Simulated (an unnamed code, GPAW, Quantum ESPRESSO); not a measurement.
# BaAg2As2: valence-band photoemission, part 7 of 7

What would valence photoemission of BaAg2As2 look like, and what sets its shape?

unnamed code, Quantum ESPRESSO 7.5 and GPAW 26.7.0; DFT, PBE, plane-wave PAW, default files, scalar-relativistic (the session's first sound run).

So far. Step 5 (Quantum ESPRESSO: self-consistent run): The run ends at a pressure of 2.43 GPa, with forces up to 0.26 eV/Å. Step 8 (Quantum ESPRESSO: bands): Of the bands kept, 2 cross the Fermi level on this path.

### Step 9. The same cell in GPAW

This step: DFT, PBE, PAW datasets of GPAW, plane waves, scalar-relativistic (GPAW 26.7.0).

GPAW, with its own PAW datasets and plane waves, is a further check on the main run's cell.

run.py reads:

```python
import json
import numpy as np
from ase import Atoms
from ase.parallel import paropen
from gpaw import GPAW, PW, FermiDirac, Mixer, MixerDif, setup_paths

atoms = Atoms(['Ba', 'Ag', 'Ag', 'As', 'As'],
              cell=[[-2.30125, 2.30125, 5.4336], [2.30125, -2.30125, 5.4336], [2.30125, 2.30125, -5.4336]],
              scaled_positions=[[0.0, 0.0, 0.0], [0.25, 0.75, 0.5], [0.75, 0.25, 0.5], [0.6158, 0.6158, 0.0], [0.3842, 0.3842, 0.0]],
              pbc=(True, True, True))
params = dict(mode=PW(420),
              xc='PBE',
              kpts={'size': (10, 10, 10), 'gamma': True},
              occupations=FermiDirac(0.05),
              nbands=-14,
              maxiter=200,
              txt='gs.txt')
atoms.calc = calc = GPAW(**params)
atoms.get_potential_energy()
ef = calc.get_fermi_level()
nk, ns = len(calc.get_ibz_k_points()), calc.get_number_of_spins()
out = dict(free=atoms.get_potential_energy(force_consistent=True), ef=ef, nel=calc.get_number_of_electrons(), cell=atoms.cell[:], frac=atoms.get_scaled_positions(wrap=False),
           eig=[[calc.get_eigenvalues(k, s) for k in range(nk)] for s in range(ns)], forces=atoms.get_forces(apply_constraint=False))
dense = calc.fixed_density(kpts={'size': (16, 16, 16), 'gamma': True}, txt='dos.txt')
out['eig_dense'] = [[dense.get_eigenvalues(k, s) for k in range(len(dense.get_ibz_k_points()))] for s in range(ns)]
dos = dense.dos(shift_fermi_level=False)
e = ef + np.arange(-30, 12, 0.05)
out['e'], out['dos'] = e - ef, dos.raw_dos(e, width=0.1)
kpts = [[0.0, 0.0, 0.0], [0.0, 0.0, 0.05], [0.0, 0.0, 0.1], [0.0, 0.0, 0.15], ..., [0.5, 0.5, -0.5]]  # list cut here
bands = calc.fixed_density(kpts=kpts, symmetry='off', txt='bands.txt', convergence={'bands': -3})
out['band_e'] = [[bands.get_eigenvalues(k, s) for k in range(len(kpts))] for s in range(ns)]
with paropen('out.json', 'w') as f:
    json.dump(out, f, default=lambda a: a.tolist())
```

Started as:

```console
OMP_NUM_THREADS=1 mpirun -n 4 gpaw python run.py > run.log
```

Numbers of over 12 decimals in the logs are rounded to 6 here.

Output:

```text
__  _  _
 | _ |_)|_||  |
 |__||  | ||/\| - 26.7.0

units:  Angstrom and eV
cores:  4
OpenMP: True

Versions:

Paths:

Git-hashes:

OMP_NUM_THREADS: 1

Environment variables:
  GPAW_CPUPY:          False
  GPAW_DEBUG:          False
  GPAW_MPI_BACKEND:    cgpaw
  GPAW_MPI_OPTIONS:    None
  GPAW_NO_C_EXTENSION: False
  GPAW_NO_GPU_MPI:     False
  GPAW_TRACE:          False
  GPAW_USE_GPUS:       False

Input parameters:
  mode=PW(ecut=420.0),
  kpts=MonkhorstPack(size=(10, 10, 10), gamma=True),
  maxiter=200,
  nbands=-14,
  occupations=Occupations(name='fermi-dirac', width=0.05, fixmagmom=False),
  xc=XC(name='PBE')

Diagonalizing LCAO Hamiltonian
Converting LCAO to pw mode

       As

       As
        Ag
             Ag

       Ba

Atoms  # Å, Bohr magnetons
|   | symbol |         x |         y |        z |    initial magnetic moments |
|---|--------|-----------|-----------|----------|-----------------------------|
| 0 |     Ba |  0.000000 |  0.000000 | 0.000000 | ( 0.0000,  0.0000,  0.0000) |
| 1 |     Ag |  2.301250 |  0.000000 | 2.716800 | ( 0.0000,  0.0000,  0.0000) |
| 2 |     Ag | -0.000000 |  2.301250 | 2.716800 | ( 0.0000,  0.0000,  0.0000) |
| 3 |     As | -0.000000 |  0.000000 | 6.692022 | ( 0.0000,  0.0000,  0.0000) |
| 4 |     As |  0.000000 | -0.000000 | 4.175178 | ( 0.0000,  0.0000,  0.0000) |

Unit cell  # Å
| periodic |         x |         y |         z |  lengths |     angles |
|----------|-----------|-----------|-----------|----------|------------|
|      yes | -2.301250 |  2.301250 |  5.433600 | 6.333681 | 137.389656 |
|      yes |  2.301250 | -2.301250 |  5.433600 | 6.333681 | 137.389656 |
|      yes |  2.301250 |  2.301250 | -5.433600 | 6.333681 |  61.839066 |

Number of symmetries: 16
Symmetry operations  # r_c * U_cc + t_c -> r_c
|    | kind |            matrix            |
|----|------|------------------------------|
|  0 |  σ   |  1, 1, 1,  0, 0,-1,  0,-1, 0 |
|  1 |  C4  |  1, 1, 1,  0, 0,-1, -1, 0, 0 |
|  2 |  E   |  1, 0, 0,  0, 1, 0,  0, 0, 1 |
|  3 |  σ   |  1, 0, 0,  0, 1, 0, -1,-1,-1 |
|  4 |  σ   |  0, 1, 0,  1, 0, 0,  0, 0, 1 |
|  5 |  C2  |  0, 1, 0,  1, 0, 0, -1,-1,-1 |
|  6 |  C2  |  0, 0, 1, -1,-1,-1,  1, 0, 0 |
|  7 |  S4  |  0, 0, 1, -1,-1,-1,  0, 1, 0 |
|  8 |  C4  |  0, 0,-1,  1, 1, 1,  0,-1, 0 |
|  9 |  σ   |  0, 0,-1,  1, 1, 1, -1, 0, 0 |
| 10 |  σ   |  0,-1, 0, -1, 0, 0,  1, 1, 1 |
| 11 |  C2  |  0,-1, 0, -1, 0, 0,  0, 0,-1 |
| 12 |  C2  | -1, 0, 0,  0,-1, 0,  1, 1, 1 |
| 13 |  i   | -1, 0, 0,  0,-1, 0,  0, 0,-1 |
| 14 |  S4  | -1,-1,-1,  0, 0, 1,  1, 0, 0 |
| 15 |  C2  | -1,-1,-1,  0, 0, 1,  0, 1, 0 |

BZ-sampling:
  Number of BZ points: 1000
  Number of IBZ points: 102

  Monkhorst-Pack size: [10, 10, 10]
  Monkhorst-Pack shift: [0.05, 0.05, 0.05]

K-points  # in reciprocal-cell coordinates
|     |                                coordinates |     weight |
|-----|--------------------------------------------|------------|
|   0 | (  0.00000000,   0.00000000,   0.00000000) | 0.00100000 |
|   1 | (  0.10000000,  -0.10000000,   0.00000000) | 0.00400000 |
|   2 | (  0.10000000,  -0.10000000,   0.10000000) | 0.00400000 |
|   3 | (  0.10000000,   0.00000000,   0.00000000) | 0.00800000 |
|   4 | (  0.10000000,   0.10000000,  -0.10000000) | 0.00200000 |
|   5 | (  0.20000000,  -0.20000000,   0.00000000) | 0.00400000 |
|   6 | (  0.20000000,  -0.20000000,   0.10000000) | 0.00800000 |
|   7 | (  0.20000000,  -0.20000000,   0.20000000) | 0.00400000 |
|   8 | (  0.20000000,  -0.10000000,   0.00000000) | 0.01600000 |
|   9 | (  0.20000000,  -0.10000000,   0.10000000) | 0.00800000 |
| ... |                                            |            |
| 101 | (  0.50000000,   0.50000000,   0.50000000) | 0.00100000 |

Plane wave coefficients: 2278
Cutoff: 420.0 eV

Spin-components: 1 (collinear spins)
Bands:           41
Projectors:      28
Spin-degeneracy: 2
Datatype:        complex128

  Storage: CPU
  Wave functions: 151_154_208 bytes (37_788_552 per core)
  Projectors: 114_287_328 bytes (28_571_832 per core)

Parallelization:
  kpt:    4
  domain: 1
  band:   1

Density:
  Valence electrons: 54.0
  Components: 1
  Grid points: [30 30 30]
  Charge: 0.0  # |e|

Potential:
  Grid points: [30 30 30]

species:
  Ba:
    name:    Barium
    Z:       56.0
    valence: 10
    core:    46
    charge:  0.0  # [|e|]
    file:    Ba.PBE.gz
    compensation charges:
      type: gauss
      rc: 0.37  # [Å]
      lmax: 2
    cutoffs:
      filter: 2.06  # [Å]
      core: 2.33  # [Å]
    projectors
    | kind |    occ | energy [eV] | rcut [Å] |
    |------|--------|-------------|----------|
    |   5s |  2.000 |     -33.644 |    1.164 |
    |   6s |  2.000 |      -3.229 |    1.164 |
    |   5p |  6.000 |     -18.744 |    1.164 |
    |    p |        |       0.000 |    1.164 |
    |    d |        |       0.000 |    1.164 |
    |    d |        |      27.211 |    1.164 |

    Using partial waves for Ba as LCAO basis

  Ag:
    name:    Silver
    Z:       47.0
    valence: 17
    core:    30
    charge:  0.0  # [|e|]
    file:    Ag.PBE.gz
    compensation charges:
      type: gauss
      rc: 0.40  # [Å]
      lmax: 2
    cutoffs:
      filter: 2.35  # [Å]
      core: 2.19  # [Å]
    projectors
    | kind |    occ | energy [eV] | rcut [Å] |
    |------|--------|-------------|----------|
    |   5s |  1.000 |      -4.401 |    1.286 |
    |   4p |  6.000 |     -58.577 |    1.328 |
    |   5p |  0.000 |      -0.738 |    1.328 |
    |   4d | 10.000 |      -7.446 |    1.180 |
    |    s |        |      22.811 |    1.286 |
    |    d |        |      19.766 |    1.180 |

    Using partial waves for Ag as LCAO basis

  As:
    name:    Arsenic
    Z:       33.0
    valence: 5
    core:    28
    charge:  0.0  # [|e|]
    file:    As.PBE.gz
    compensation charges:
      type: gauss
      rc: 0.33  # [Å]
      lmax: 2
    cutoffs:
      filter: 1.87  # [Å]
      core: 2.96  # [Å]
    projectors
    | kind |    occ | energy [eV] | rcut [Å] |
    |------|--------|-------------|----------|
    |   4s |  2.000 |     -14.487 |    1.058 |
    |   4p |  3.000 |      -5.196 |    1.058 |
    |    s |        |      12.725 |    1.058 |
    |    p |        |      22.016 |    1.058 |
    |    d |        |       0.000 |    1.058 |

    Using partial waves for As as LCAO basis

Reference energy: -633479.442419  # eV

eigensolver:
  PPCG
  Converge bands: occupied
  niter=2

density mixing:
  MSR1-Mixer
  Pratt-step length: 0.05
  Maximum mixing coefficient: 0.75
  Old densities: 10
  SVD Regularization: 0.005
  Good broyden scale: 1.0
  Trust region scale: 1.0
  Backstep threshold: 4.0
  History deletion threshold: 6.0
  Fourier metric: weight=20.0, sigma=0.015

occupation numbers:
  Fermi-Dirac:
    width: 0.0500  # eV

poisson solver:
  ecut: 3360.0  # eV

xc functional:
  name: PBE with 2 nearest neighbor stencil

convergence criteria:
- Maximum [total energy] change in last 3 cyles: 0.0005 eV / valence electron
- Maximum integral of absolute [dens]ity change: 0.0001 electrons / valence electron
- Maximum integral of absolute [eigenst]ate change: 4e-08 eV^2 / valence electron
maximum number of iterations: 200

SCF iterations
|iter     |      energy | eigst |  dens |
|---------|-------------|-------|-------|
|iter:   1|  -20.228726 | +0.08 |       |
|iter:   2|  -20.149787 | -1.93 | -1.27 |
|iter:   3|  -20.627358 | -1.16 | -1.30 |
|iter:   4|  -19.310520 | -2.01 | -1.27 |
|iter:   5|  -19.270513 | -2.89 | -1.85 |
|iter:   6|  -19.266437 | -3.76 | -2.16 |
|iter:   7|  -19.266192c| -5.04 | -2.78 |
|iter:   8|  -19.266215c| -5.95 | -3.38 |
|iter:   9|  -19.266219c| -7.46c| -3.97 |
|iter:  10|  -19.266219c| -8.21c| -4.41c|

Converged in 10 steps
Energy contributions relative to reference atoms: (reference = -633479.442419)

Energy contributions:
  Kinetic:          22.505160
  Coulomb:         -20.982488
  Zero:              0.282905
  External:          0.000000
  Xc:              -21.064154
  Entropy:          -0.015283
  Spinorbit:         0.000000
  ----------------------------
  Free energy:     -19.273861
  Extrapolated:    -19.266219

dipole moment: (-29.172741, -29.172741, 3.165022)  # |e|*Ang

Fermi level: 8.287
Eigenvalues  # (at kpt = [0.000, 0.000, 0.000])
| band index |      eig [eV] | occ [0-2] |
|------------|---------------|-----------|
|          0 |       -47.678 |     2.000 |
|        ... |               |           |
|         20 |         3.864 |     2.000 |
|         21 |         4.030 |     2.000 |
|         22 |         4.348 |     2.000 |
|         23 |         6.058 |     2.000 |
|         24 |         6.058 |     2.000 |
|         25 |         7.280 |     2.000 |
|         26 |         7.280 |     2.000 |
|         27 |         8.242 |     1.421 |
|         28 |         9.472 |     0.000 |
|         29 |        10.204 |     0.000 |
|         30 |        11.185 |     0.000 |
|         31 |        11.453 |     0.000 |
|         32 |        11.733 |     0.000 |
|         33 |        13.189 |     0.000 |
|         34 |        13.544 |     0.000 |
|         35 |        13.544 |     0.000 |
|        ... |               |           |
|         40 |        16.972 |     0.000 |

No gap
No difference between direct/indirect transitions

Forces  # eV/Ang
|        x |        y |        z |
|----------|----------|----------|
|  0.00000 |  0.00000 |  0.00000 |  # Ba   0
| -0.00000 | -0.00000 |  0.00000 |  # Ag   1
|  0.00000 |  0.00000 | -0.00000 |  # Ag   2
| -0.00000 |  0.00000 |  0.26586 |  # As   3
|  0.00000 |  0.00000 | -0.26586 |  # As   4

  Forces:  0.125  #

Max RSS: 578.273  # MiB
```

Hardware: 4 MPI ranks of AMD EPYC 9B45 (Zen 5), shared host.

This step gave:

- free energy: -19.27 eV
- Fermi energy: 8.287 eV
- DOS at the Fermi level: 1.972 states/eV/cell

The electronic bands at the labelled points (eV, zero at the Fermi level; # counts the bands kept):

```
     point    #14    #15    #16    #17    #18   #19   #20   #21
         Γ  -2.23  -2.23  -1.01  -1.01  -0.04  1.19  1.92  2.90
         X  -3.12  -2.99  -2.54  -2.15   0.31  2.63  2.71  4.20
         P  -3.06  -3.06  -2.36  -2.36  -0.25  3.81  3.81  3.82
         N  -3.77  -2.15  -1.16  -0.16  -0.12  1.42  2.41  2.53
         Γ  -2.23  -2.23  -1.01  -1.01  -0.04  1.19  1.92  2.90
         M  -2.50  -1.71  -0.91  -0.16   0.67  0.67  1.22  3.01
         S  -2.39  -2.21  -2.19   0.15   1.02  1.43  1.82  1.96
jump to S0  -2.39  -2.21  -2.19   0.15   1.02  1.43  1.82  1.96
         Γ  -2.23  -2.23  -1.01  -1.01  -0.04  1.19  1.92  2.90
 jump to X  -3.12  -2.99  -2.54  -2.15   0.31  2.63  2.71  4.20
         R  -3.10  -2.87  -2.67  -1.94   0.35  2.65  2.69  4.02
 jump to G  -3.10  -2.87  -2.67  -1.94   0.35  2.65  2.69  4.02
         M  -2.50  -1.71  -0.91  -0.16   0.67  0.67  1.22  3.01
```

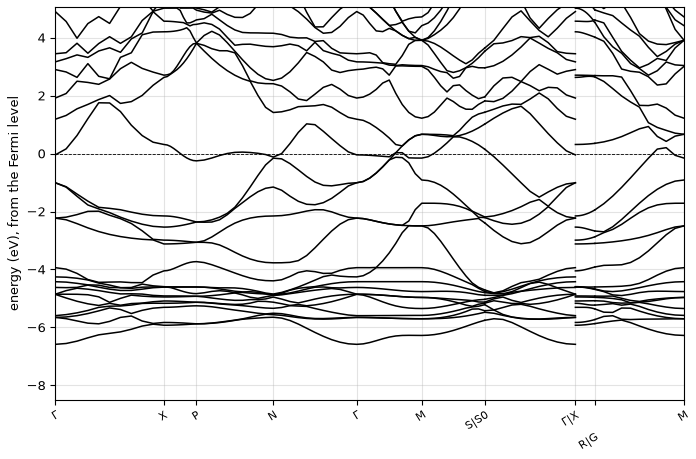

Electronic bands along the path.

The DOS has structure finer than the step of the table below, so its rows give means over 1 eV, whole bins alone (the curve runs from -15.2 to 4.75 eV). Peaks (eV: height): -13.4: 16.0, -11.8: 4.21, -10.3: 5.72, -5.2: 17.4, -4.8: 20.7, -2.2: 4.75, 3.9: 5.56.

DOS against E, zero at the Fermi level; means over each step:

```
E (eV)  DOS (states/eV/cell)
   -14                  2.99
   -13                  3.03
   -12                  1.96
   -11                 0.256
   -10                  1.77
    -9                     0
    -8                     0
    -7                0.0247
    -6                  4.81
    -5                  14.5
    -4                  2.71
    -3                  2.68
    -2                  3.24
    -1                  1.54
     0                  1.69
     1                  1.33
     2                  2.59
     3                  3.59
     4                  4.31
```

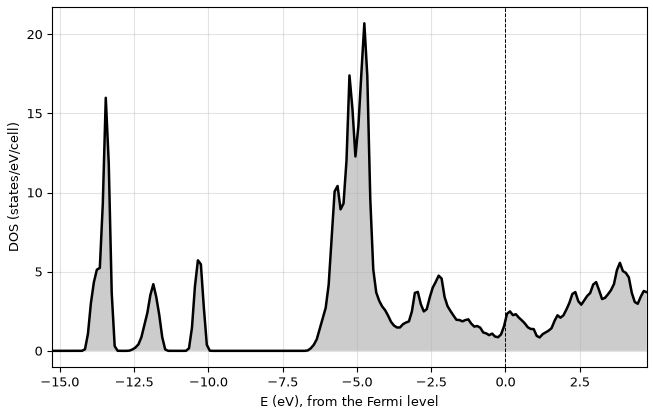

DOS, plotted against E.

### Step 10. The programs side by side

Same cell, functional and SCF mesh; potentials, basis and cutoffs are each program's own. Levels count from each run's own zero.

```
quantity  unnamed  QE  GPAW
```

### Step 11. Outcome

| Property | Result |
| --- | --- |
| least gap on the mesh and the path | under 0.05 eV or none |
| strongest listed peak within 13 eV of the zero, at 1486.7 eV | 4.8 eV binding, mostly Ag 4d |
| strongest listed peak within 13 eV of the zero, at 21.2 eV | 4.8 eV binding, mostly Ag 4d |
| Ag 4d centre of the filled part | -4.88 eV (9.8 states an atom) |
| PBE (14 s on 4 threads) | no clear gap, highest Al Kα peak within 13 eV at 4.8 eV (Ag 4d) |
| spin–orbit (3.1 min on 4 threads) | no clear gap, highest Al Kα peak within 13 eV at 4.7 eV (Ag 4d) |
| LDA (13 s on 4 threads) | no clear gap, highest Al Kα peak within 13 eV at 4.9 eV (Ag 4d) |
| qe | no clear gap, highest Al Kα peak within 13 eV at 4.7 eV (Ag 4d) |

What this shows: BaAg2As2 is without a gap at the base level, and its valence spectrum changes with photon energy as the shells' cross sections do. At 21.2 eV the valence spectrum has its highest listed peaks within 10.8 eV at 4.8 eV (Ag 4d), 5.2 eV (Ag 4d) and 5.7 eV (Ag 4d). At 1486.7 eV the valence spectrum has its highest listed peaks within 13 eV at 4.8 eV (Ag 4d), 5.2 eV (Ag 4d) and 5.7 eV (Ag 4d). The shell named is the one with most of the intensity, cross sections included, not always the one with most states there. In the main run, from 1486.7 eV towards hard X-rays the Ba 5s share grows by 15 points, as its cross section falls more slowly with photon energy than those of the shells it gains on. At 21.2 eV the area is led by Ag 4d (78 %), at 9251.7 eV by Ba 5p (32 %), a shell that the model's window at 21.2 eV leaves out. Kohn–Sham levels aren't quasiparticle energies, so peak positions are approximate. Semilocal functionals underbind filled localised shells, so the Ag 4d peak should lie deeper in a measurement, and spin–orbit coupling splits d and f lines of heavy atoms. Each run has its own recipe for the spectra (widths, photon energies, in some runs the light), so peak heights and places can differ between runs for that reason too.

[Logs are printed without paths, hosts, clocks, repeated set-up lines and the standing remarks that a program may print on its own settings, such as how far it seeks lower states.]

[Hosts, paths, dates, database ids (printed as entryN), source tags and the programs' standing remarks are cut or masked in the printed files.]

[Maps of the electrostatic potential energy from the unnamed code leave out the sawtooth potential of an applied field or a dipole correction, so their vacuum need not be flat; work functions include it.]

[Peak lists hold at most the 14 tallest peaks of each spectrum; further lines can be left out.]
